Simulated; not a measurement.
# Do the potentials matter for GW? Cs2AgBiF6 (Fm-3m) at Γ

Aim: G0W0 levels of Cs2AgBiF6 (Fm-3m) at Γ with PAW set soft_1, hard PAW, norm-conserving and all-electron data.

Method: G0W0 on PBE, plane waves, several kinds of atomic data.

In doubt: one-shot GW on d or f shells is unsure, so the values of those runs are not to be relied on.

### Step 1. The structure

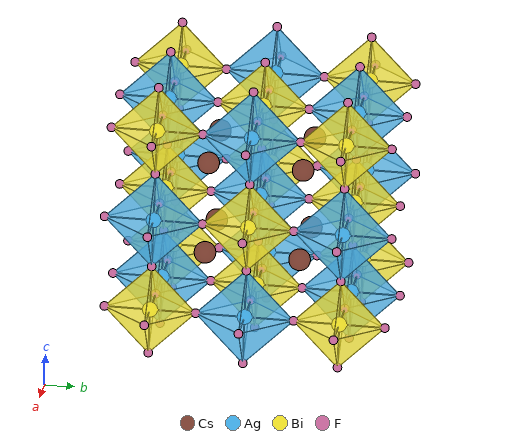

The cell as given, slightly off an axis (caesium brown, silver blue, bismuth yellow, fluorine pink). This picture shows the conventional cell, with its axes. Some periodic images of atoms are drawn too.

The cell and positions are those that the Materials Project relaxed with its own functionals (PBE, PBE+U or r2SCAN), kept fixed. Spin-orbit coupling is left out unless a step names it.

### Step 2. PAW set soft_1 data

Now the one-shot GW correction: screening in the RPA, then the self-energy of the levels asked for. This step takes PAW set soft_1 files.

This step: G0W0 on PBE, plane waves, PAW; PAW set soft_1.

The input, input.yaml:

```yaml
crystal:
  lattice:
    - [0.0, 4.6740694725, 4.6740694725]
    - [4.6740694725, 0.0, 4.6740694725]
    - [4.6740694725, 4.6740694725, 0.0]
  atoms:
    - { symbol: Cs, position: [0.75, 0.75, 0.75] }
    - { symbol: Cs, position: [0.25, 0.25, 0.25] }
    - { symbol: Ag, position: [0.5, 0.5, 0.5] }
    - { symbol: Bi, position: [0.0, 0.0, 0.0] }
    - { symbol: F, position: [0.75872864, 0.24127136, 0.24127136] }
    - { symbol: F, position: [0.24127136, 0.24127136, 0.75872864] }
    - { symbol: F, position: [0.24127136, 0.75872864, 0.75872864] }
    - { symbol: F, position: [0.24127136, 0.75872864, 0.24127136] }
    - { symbol: F, position: [0.75872864, 0.24127136, 0.75872864] }
    - { symbol: F, position: [0.75872864, 0.75872864, 0.24127136] }
kpoints:
  mp_grid: { grid: [2, 2, 2] }
hamiltonian:
  xc: pbe
  pseudopotentials: { kind: paw, paw: { folder: soft_1 } }
scf:
  occupations: { method: fixed }
gw:
  n_empty_bands: 851
  ecut_chi: 150.0
  qp_bands: [v6, c3]
  qp_kpoints: [[0, 0, 0]]
  screening: { model: contour_deformation }
```

Command:

```bash
$ dft run input.yaml --threads 2 --pin off --max-ram 92160MiB --backend cuda --events-out ev --progress --plain --runs-dir out --devices 1 --max-vram 13GiB
```

Numbers of over 12 decimals in the logs are rounded to 6 here.

The log of the run:

```text
GPUs: using 1 of 1 available (devices: 1).
Engine: dft, x86_64-unknown-linux-gnu
Pseudopotentials: kind: paw
Pseudopotential: Cs, paw, valence charge 9, recommended cutoff 420 eV (normal), soft_1/Cs.paw
Pseudopotential: Ag, paw, valence charge 19, recommended cutoff 420 eV (normal), soft_1/Ag.paw
Pseudopotential: Bi, paw, valence charge 15, recommended cutoff 420 eV (normal), soft_1/Bi.paw
Pseudopotential: F, paw, valence charge 7, recommended cutoff 420 eV (normal), soft_1/F.paw
Functional definition: PBE
  parameter kappa = 0.804
  parameter beta = 0.066725
  exchange = pbe_x(kappa = kappa, mu = beta*pi^2/3)
  correlation = pbe_c(beta = beta)
device memory: the entry about to start is reckoned to put 2.7 GiB on a device that reports 44.9 GiB free (of which the cap on the GPU budget leaves the run 13.0 GiB)
GPU FFT provider: cuFFT
GPU libraries: cuBLAS 13.8.2, cuFFT 12.4.0, cuSOLVER 12.3.4
Crystal: 10 atoms, lattice volume = 204.228 Å³
Basis set: ecut = 420 eV, 4015 PW (Γ)
Bands: 57, of which v1, the nominal top of the filled ones, is band 47 counted from 1 (46 counted from 0)
Symmetry: 48 space group operations
Space group: Fm-3m (ITA 225), of the structure as read, at distance tolerance 5.9e-5 Å
k-points: 3 of 8
Non-local potential: Cs, projectors of the file, l = 0: 3, l = 1: 2, l = 2: 2, l = 3: 2
Non-local potential: Ag, projectors of the file, l = 0: 3, l = 1: 2, l = 2: 2, l = 3: 1
Non-local potential: Bi, projectors of the file, l = 0: 2, l = 1: 2, l = 2: 2, l = 3: 1
Non-local potential: F, projectors of the file, l = 0: 2, l = 1: 2, l = 2: 1
PAW form: soft (Blöchl's): semilocal exchange-correlation on the pseudo side does not see the compensation charge
PAW one-centre angular grid: Cs, 194 points (default); XC on 64 Gauss nodes
PAW one-centre angular grid: Ag, 590 points (default); XC on 64 Gauss nodes
PAW one-centre angular grid: Bi, 590 points (default); XC on 64 Gauss nodes
PAW one-centre angular grid: F, 110 points (default); XC on 64 Gauss nodes
Initial density: superposition of atomic densities (chi_scale 0.1, normalization cell, long waves kept (reshape's long-wave potential 0.01 eV rms))
Initial wavefunctions: pseudopotential atomic-orbital guess
GPU buffer pool allocated for 91125 grid points (all kernels)
GPU transforms: local potential and band sums: pruned to the plane-wave sphere, on 45×45×45
Functional: x = pbe(κ = 0.804, μ = 0.219515), c = pbe(β = 0.066725)
SCF iter   1: F=—  HF=-36200.805166 eV  |F-HF|=—  |Δ(HF+E_count)|=         —  Δρ=1.58e-1  dr2=4.63e1  ethr=3.10e-3  ⟨swp⟩=5.0  Hψ=563  notcnv=0  defer=15
preconditioner: auto → Resta (q_TF=auto, 2.397 Å⁻¹)  ε∞=4.2  [insulator: Δε(μ)=1.099 eV  Ē_g=12.241 eV  n_scr=58 (ndim 8)  ℏωp=22.0 eV  f_vac=0.019  ε∞_Penn≈4.2]
SCF iter   2: F=—  HF=-36189.421292 eV  |F-HF|=—  |Δ(HF+E_count)|=    1.14e1  Δρ=6.08e-2  dr2=5.07e0  ethr=3.10e-3  ⟨swp⟩=4.0  Hψ=437  notcnv=0  defer=19
SCF iter   3: F=—  HF=-36188.366227 eV  |F-HF|=—  |Δ(HF+E_count)|=    1.06e0  Δρ=1.75e-2  dr2=1.11e0  ethr=3.10e-3  ⟨swp⟩=2.0  Hψ=324  notcnv=0  defer=19
SCF iter   4: F=—  HF=-36188.065100 eV  |F-HF|=—  |Δ(HF+E_count)|=   3.01e-1  Δρ=4.90e-3  dr2=1.03e-1  ethr=1.19e-3  ⟨swp⟩=2.3  Hψ=280  notcnv=0  defer=23
SCF iter   5: F=—  HF=-36188.044786 eV  |F-HF|=—  |Δ(HF+E_count)|=   2.03e-2  Δρ=2.12e-3  dr2=1.13e-2  ethr=1.10e-4  ⟨swp⟩=2.7  Hψ=281  notcnv=0  defer=22
SCF iter   6: F=—  HF=-36188.047034 eV  |F-HF|=—  |Δ(HF+E_count)|=   2.25e-3  Δρ=9.83e-4  dr2=1.45e-3  ethr=1.20e-5  ⟨swp⟩=3.0  Hψ=336  notcnv=0  defer=22
SCF iter   7: F=—  HF=-36188.046873 eV  |F-HF|=—  |Δ(HF+E_count)|=   1.60e-4  Δρ=1.39e-4  dr2=3.73e-5  ethr=1.54e-6  ⟨swp⟩=2.0  Hψ=304  notcnv=0  defer=22
SCF iter   8: F=—  HF=-36188.046889 eV  |F-HF|=—  |Δ(HF+E_count)|=   1.54e-5  Δρ=3.50e-5  dr2=3.18e-6  ethr=3.97e-8  ⟨swp⟩=2.0  Hψ=305  notcnv=0  defer=18
SCF iter   9: F=—  HF=-36188.046889 eV  |F-HF|=—  |Δ(HF+E_count)|=   3.32e-7  Δρ=7.24e-6  dr2=1.54e-7  ethr=3.39e-9  ⟨swp⟩=2.0  Hψ=296  notcnv=0  defer=18
SCF iter  10: F=-36188.046889 eV  HF=-36188.046889 eV  |F-HF|=1.37e-8  |Δ(HF+E_count)|=   1.41e-7  Δρ=2.00e-6  dr2=1.12e-8  ethr=1.06e-10  ⟨swp⟩=11.3  Hψ=711  notcnv=0
SCF 1 converged in 10 iterations: F = -36188.046889 eV  dr2 = 1.12e-8
[...]
device memory: the entry about to start is reckoned to put 3.4 GiB on a device that reports 44.0 GiB free (of which the cap on the GPU budget leaves the run 13.0 GiB)
NSCF: frozen V_eff on 3 k-points
[...]
device memory: the entry about to start is reckoned to put 4.9 GiB on a device that reports 43.0 GiB free (of which the cap on the GPU budget leaves the run 13.0 GiB)
NSCF: frozen V_eff on 3 k-points
G₀W₀ screening: q 1/3
[... further progress lines ...]
device memory: the entry about to start is reckoned to put 1.2 GiB on a device that reports 44.8 GiB free (of which the cap on the GPU budget leaves the run 13.0 GiB)
NSCF: frozen V_eff on 1 k-points
device memory: the entry about to start is reckoned to put 1.2 GiB on a device that reports 44.8 GiB free (of which the cap on the GPU budget leaves the run 13.0 GiB)
NSCF: frozen V_eff on 1 k-points
SCF converged after 10 iterations
Free energy (F): -36188.046889 eV
Harris-Foulkes:  -36188.046889 eV  (|F-HF|=1.37e-8)
Internal energy: -36188.046889 eV  (E = F + TS)
E sigma→0 (E₀):  -36188.046889 eV
Fermi energy:    6.050298 eV
--- Per-component energies (eV) ---
  E_band       = -769.078642
  E_kinetic    = 2195.459029
  E_local      = -9609.264019  (includes V_loc(G=0)·N_el)
  E_nonlocal   = 1013.156642
  E_hartree    = 4038.892679
  E_xc         = -1135.264903
  E_vxc        = -1203.712087  (∫ρ·V_xc dr)
  E_paw        = -25966.996222  (= ΣΔE_a)
  E_vpaw       = -1242.511967  (= ΣTr[D̂ρ^β])
  E_aug_tail   = 0.004666  (compensation charges beyond the density's cutoff)
  E_ewald      = -6724.034761
  E_smearing   = -0.000000  (= −TS)
  E_closure    = -0.000000  (closes the sum)
  Σ components = -36188.046889   (vs F -36188.046889, Δ=0.00e0)
--- Band table (eV) ---
  k-point 0: bands = [... 43 lower, 4.6044, 4.6044, 5.4587, 5.4587, 9.5001, 9.5001, 9.5001, 9.8407, ... 6 higher]
  k-point 1: bands = [... 43 lower, 4.6263, 4.6263, 5.1625, 5.1625, 8.7402, 10.4038, 10.4038, 11.7990, ... 6 higher]
  k-point 2: bands = [... 43 lower, 4.6706, 4.6706, 5.4617, 6.0503, 9.8981, 10.1601, 10.3532, 10.3532, ... 6 higher]
--- G₀W₀: contour deformation, 7 samples at zero and on the imaginary axis and 1 off it, 8 q-points, 851 empty bands' worth ---
  eigenvalues of the whole cell's RPA ε∞ on this k-mesh (on a slab, of 1 + 4πα/V) = 2.8907, 2.8907, 2.8907; static W/v taken at q = 0 is 0.345933
  bands read: the sum over 898 bands ends inside a degenerate multiplet in 2 slots, whose members it reads at an even weight; the widest, k=0: bands 898 to 900 (counted from 1) at 1/3 each
    ik  band        ε_KS         Σx   Σc(E_QP)       V_xc       Z   E_QP_lin       E_QP  E_QP is
     0    42      3.4372   -25.0798     3.1992   -20.7101  0.7600     2.2252     2.2667  root
     0    43      4.6044   -34.8079     5.2067   -27.9742  0.7444     2.8940     2.9774  root
     0    44      4.6044   -34.8079     5.2067   -27.9742  0.7444     2.8940     2.9774  root
     0    45      4.6044   -34.8079     5.2067   -27.9742  0.7444     2.8940     2.9774  root
     0    46      5.4587   -35.9276     5.2019   -29.2365  0.7495     3.9100     3.9695  root
     0    47      5.4587   -35.9276     5.2019   -29.2365  0.7495     3.9100     3.9695  root
     0    48      9.5001    -9.0250    -3.3698   -13.2837  0.8272    10.3994    10.3891  root
     0    49      9.5001    -9.0250    -3.3698   -13.2837  0.8272    10.3994    10.3891  root
     0    50      9.5001    -9.0250    -3.3698   -13.2837  0.8272    10.3994    10.3891  root
```

It took 16 s on 1 × NVIDIA H100 80GB HBM3 (shared by 6 runs) with 2 threads of AMD EPYC 7R13 (Zen 3), shared host; peak memory 1.7 GiB; 17 s of CPU time.

Numbers from this step:

| Property | Result |
| --- | --- |
| bands summed | 898 |
| RPA ε∞ on this mesh (eigenvalues) | 2.891, 2.891, 2.891 |
| plane waves in the screening matrix | 869 |
| q-points in the mesh | 8 |
| least direct G0W0 gap on the computed points | 6.420 eV |

### Step 3. Hard PAW data

This step: G0W0 on PBE, plane waves, PAW.

input.yaml, as its differences from that of step 2:

```diff
@@ -20,3 +20,3 @@
   xc: pbe
-  pseudopotentials: { kind: paw, paw: { folder: soft_1 } }
+  pseudopotentials: { kind: paw, source: dft }
 scf:
```

The log of the run:

```text
GPUs: using 1 of 1 available (devices: 1).
[...]
GPU FFT provider: cuFFT
GPU libraries: cuBLAS 13.8.2, cuFFT 12.4.0, cuSOLVER 12.3.4
Crystal: 10 atoms, lattice volume = 204.228 Å³
Basis set: ecut = 1050 eV, 15665 PW (Γ)
Bands: 62, of which v1, the nominal top of the filled ones, is band 51 counted from 1 (50 counted from 0)
[... 1 set-up line left out ...]
[...]
k-points: 3 of 8
[...]
GPU buffer pool allocated for 373248 grid points (all kernels)
[...]
SCF iter   1: F=—  HF=-39941.770398 eV  |F-HF|=—  |Δ(HF+E_count)|=         —  Δρ=1.70e-1  dr2=5.09e1  ethr=3.10e-3  ⟨swp⟩=12.0  Hψ=908  notcnv=0  defer=26
[...]
SCF iter  10: F=-39927.431628 eV  HF=-39927.431628 eV  |F-HF|=1.25e-8  |Δ(HF+E_count)|=   1.65e-7  Δρ=5.06e-6  dr2=4.63e-8  ethr=9.80e-11  ⟨swp⟩=30.0  Hψ=1864  notcnv=0
SCF 1 converged in 10 iterations: F = -39927.431628 eV  dr2 = 4.63e-8
[...]
NSCF: frozen V_eff on 3 k-points
[...]
G₀W₀ screening: q 1/3
[... further progress lines ...]
[...]
SCF converged after 10 iterations
Free energy (F): -39927.431628 eV
[...]
Internal energy: -39927.431628 eV  (E = F + TS)
E sigma→0 (E₀):  -39927.431628 eV
Fermi energy:    6.419534 eV
[...]
--- Band table (eV) ---
  k-point 0: bands = [... 47 lower, 4.9702, 4.9702, 5.8246, 5.8246, 9.8714, 9.8714, 9.8714, 10.2108, ... 7 higher]
  k-point 1: bands = [... 47 lower, 4.9922, 4.9922, 5.5283, 5.5283, 9.1114, 10.7762, 10.7762, 12.1707, ... 7 higher]
  k-point 2: bands = [... 47 lower, 5.0366, 5.0366, 5.8277, 6.4195, 10.2695, 10.5294, 10.7266, 10.7266, ... 7 higher]
[...]
0    46      3.8130   -25.0648     3.2127   -20.6936  0.7597     2.6153     2.6545  root
     0    47      4.9702   -34.7933     5.1460   -27.9591  0.7442     3.1913     3.2820  root
     0    48      4.9702   -34.7933     5.1460   -27.9591  0.7442     3.1913     3.2820  root
     0    49      4.9702   -34.7933     5.1460   -27.9591  0.7442     3.1913     3.2820  root
     0    50      5.8246   -35.9010     5.1405   -29.2087  0.7493     4.2074     4.2727  root
     0    51      5.8246   -35.9010     5.1405   -29.2087  0.7493     4.2074     4.2727  root
     0    52      9.8714    -8.9914    -3.3896   -13.2453  0.8271    10.7452    10.7356  root
     0    53      9.8714    -8.9914    -3.3896   -13.2453  0.8271    10.7452    10.7356  root
     0    54      9.8714    -8.9914    -3.3896   -13.2453  0.8271    10.7452    10.7356  root
```

Run time: 23 s. Hardware: 1 × NVIDIA H100 80GB HBM3 (shared by 6 runs) with 2 threads; peak memory 2.6 GiB.

Numbers from this step:

```
bands summed                                 : 902
RPA ε∞ on this mesh (eigenvalues)            : 2.892, 2.892, 2.892
plane waves in the screening matrix          : 869
q-points in the mesh                         : 8
least direct G0W0 gap on the computed points : 6.463 eV
```

### Step 4. Norm-conserving data

This step: G0W0 on PBE, plane waves, norm-conserving pseudopotentials.

input.yaml, as its differences from that of step 3:

```diff
@@ -20,3 +20,3 @@
   xc: pbe
-  pseudopotentials: { kind: paw, source: dft }
+  pseudopotentials: { kind: nc }
 scf:
```

The log of the run:

```text
GPUs: using 1 of 1 available (devices: 1).
[...]
GPU FFT provider: cuFFT
GPU libraries: cuBLAS 13.8.2, cuFFT 12.4.0, cuSOLVER 12.3.4
Crystal: 10 atoms, lattice volume = 204.228 Å³
Basis set: ecut = 1320 eV, 22219 PW (Γ)
Bands: 57, of which v1, the nominal top of the filled ones, is band 47 counted from 1 (46 counted from 0)
[... 1 set-up line left out ...]
[...]
k-points: 3 of 8
[...]
0    45      4.6457   -34.8105     5.1406   -27.9717  0.7439     2.8550     2.9476  root
     0    46      5.4999   -35.9230     5.1337   -29.2280  0.7490     3.8720     3.9386  root
     0    47      5.4999   -35.9230     5.1337   -29.2280  0.7490     3.8720     3.9386  root
     0    48      9.5292    -9.0200    -3.3646   -13.2774  0.8269    10.4324    10.4219  root
     0    49      9.5292    -9.0200    -3.3646   -13.2774  0.8269    10.4324    10.4219  root
     0    50      9.5292    -9.0200    -3.3646   -13.2774  0.8269    10.4324    10.4219  root
[key lines of the parts left out:]
SCF converged after 10 iterations
Free energy (F): -11820.157434 eV
Fermi energy:    6.089082 eV
```

Elapsed: 16 s, on 1 × NVIDIA H100 80GB HBM3 (shared by 6 runs) with 2 threads; peak memory 2.9 GiB.

This step gave:

- bands summed: 898
- RPA ε∞ on this mesh (eigenvalues): 2.897, 2.897, 2.897
- plane waves in the screening matrix: 869
- least direct G0W0 gap on the computed points: 6.483 eV

### Step 5. All-electron data

This step: G0W0 on PBE, plane waves, all-electron datasets made for the crystal.

input.yaml, as its differences from that of step 4:

```diff
@@ -20,3 +20,3 @@
   xc: pbe
-  pseudopotentials: { kind: nc }
+  pseudopotentials: { kind: all_electron }
 scf:
```

The log of the run:

```text
GPUs: using 1 of 1 available (devices: 1).
[...]
GPU FFT provider: cuFFT
GPU libraries: cuBLAS 13.8.2, cuFFT 12.4.0, cuSOLVER 12.3.4
Crystal: 10 atoms, lattice volume = 204.228 Å³
Basis set: ecut = 3630 eV, 101549 PW (Γ), exchange–correlation on 270×270×270 points (8 copies of the dense FFT grid, shifted against one another)
Bands: 177, of which v1, the nominal top of the filled ones, is band 147 counted from 1 (146 counted from 0)
[...]
0   145     10.7682   -34.7933     5.1159   -27.9737  0.7444     8.9724     9.0645  root
     0   146     11.6215   -35.9013     5.1115   -29.2254  0.7494     9.9908    10.0571  root
     0   147     11.6215   -35.9013     5.1115   -29.2254  0.7494     9.9908    10.0571  root
     0   148     15.6642    -9.0056    -3.3977   -13.2689  0.8275    16.5394    16.5297  root
     0   149     15.6642    -9.0056    -3.3977   -13.2689  0.8275    16.5394    16.5297  root
     0   150     15.6642    -9.0056    -3.3977   -13.2689  0.8275    16.5394    16.5297  root
[key lines of the parts left out:]
SCF converged after 13 iterations
Free energy (F): -1170452.269269 eV
Fermi energy:    12.217495 eV
```

Wall time 3.3 min (1 × NVIDIA H100 80GB HBM3 (shared by 6 runs) with 2 threads); peak memory 10 GiB.

Numbers from this step:

| Item | Value |
| --- | --- |
| bands summed | 998 |
| RPA ε∞ on this mesh (eigenvalues) | 2.896, 2.896, 2.896 |
| plane waves in the screening matrix | 869 |
| least direct G0W0 gap on the computed points | 6.473 eV |

### Step 6. The levels at Γ

PBE levels at Γ, in eV from the top filled level at Γ, which need not be the valence top:

| band | PAW set soft_1 | hard PAW | norm-conserving | all-electron |
| --- | --- | --- | --- | --- |
| v6 | -2.022 | -2.012 | -2.025 | -2.009 |
| v5 | -0.854 | -0.854 | -0.854 | -0.853 |
| v4 | -0.854 | -0.854 | -0.854 | -0.853 |
| v3 | -0.854 | -0.854 | -0.854 | -0.853 |
| v2 | 0.000 | 0.000 | 0.000 | 0.000 |
| v1 | 0.000 | 0.000 | 0.000 | 0.000 |
| c1 | 4.041 | 4.047 | 4.029 | 4.043 |
| c2 | 4.041 | 4.047 | 4.029 | 4.043 |
| c3 | 4.041 | 4.047 | 4.029 | 4.043 |

G0W0 levels at Γ, in eV from the top filled level at Γ, which need not be the valence top:

| band | PAW set soft_1 | hard PAW | norm-conserving | all-electron |
| --- | --- | --- | --- | --- |
| v6 | -1.703 | -1.618 | -1.622 | -1.590 |
| v5 | -0.992 | -0.991 | -0.991 | -0.993 |
| v4 | -0.992 | -0.991 | -0.991 | -0.993 |
| v3 | -0.992 | -0.991 | -0.991 | -0.993 |
| v2 | 0.000 | 0.000 | 0.000 | 0.000 |
| v1 | 0.000 | 0.000 | 0.000 | 0.000 |
| c1 | 6.420 | 6.463 | 6.483 | 6.473 |
| c2 | 6.420 | 6.463 | 6.483 | 6.473 |
| c3 | 6.420 | 6.463 | 6.483 | 6.473 |

Times are wall times on 1 × NVIDIA H100 80GB HBM3 (shared by 6 runs) with 2 threads of AMD EPYC 7R13 (Zen 3), shared host, good to a factor of about two.

| data | cutoff (eV) | plane waves | electrons | time | host memory (GiB) |
| --- | --- | --- | --- | --- | --- |
| PAW set soft_1 | 420 | 4015 | 94.0 | 16 s | 1.7 |
| hard PAW | 1050 | 15665 | 102.0 | 23 s | 2.6 |
| norm-conserving | 1320 | 22219 | 94.0 | 16 s | 2.9 |
| all-electron | 3630 | 101549 | 294.0 | 3.3 min | 10 |

### Step 7. Results

```json
{
 "PAW set soft_1": "direct gap at Γ 6.42 eV (start 4.04 eV)",
 "hard PAW": "direct gap at Γ 6.46 eV (start 4.05 eV)",
 "norm-conserving": "direct gap at Γ 6.48 eV (start 4.03 eV)",
 "all-electron": "direct gap at Γ 6.47 eV (start 4.04 eV)",
 "settings": "2×2×2 mesh, 851 empty bands, screening to 150 eV"
}
```

Against the all-electron run, the direct G0W0 gap at Γ differs by −0.05 eV (PAW set soft_1), −0.01 eV (hard PAW) and +0.01 eV (norm-conserving), and the starting gap by −0.001, +0.004 and −0.01 eV. The largest difference in any level is −0.11 eV, for v6 on PAW set soft_1 data. All runs share mesh, empty bands and screening cutoff, which are modest; harder data converge more slowly in bands, so part of the differences is basis error. Where an edge is built on 6p states of lead, bismuth or thallium, scalar-relativistic gaps usually stand too wide, by a few tenths to over one eV. A d shell, filled or nearly so, lies near the gap. One-shot GW converges very slowly in bands there, not always from below, and on a semilocal start the gap tends to come out low; starts rich in exact exchange can overshoot instead. The many-body steps are scalar-relativistic: spin-orbit coupling is not in them.

[Paths, hosts, dates, memory and timing lines, banners, echoed tables and standing remarks are left out of the program output.]

[Logs are printed without paths, hosts, clocks, repeated set-up lines and the standing remarks that a program may print on its own settings, such as how far it seeks lower states.]

[Runs of the session that timed out or met a known fault of the program may be left out.]

[Cells called generated may have been cut or substituted from an entry of the Crystallography Open Database or the Materials Project.]

[Hosts, paths, dates, database ids (printed as entryN), source tags and the programs' standing remarks are cut or masked in the printed files.]
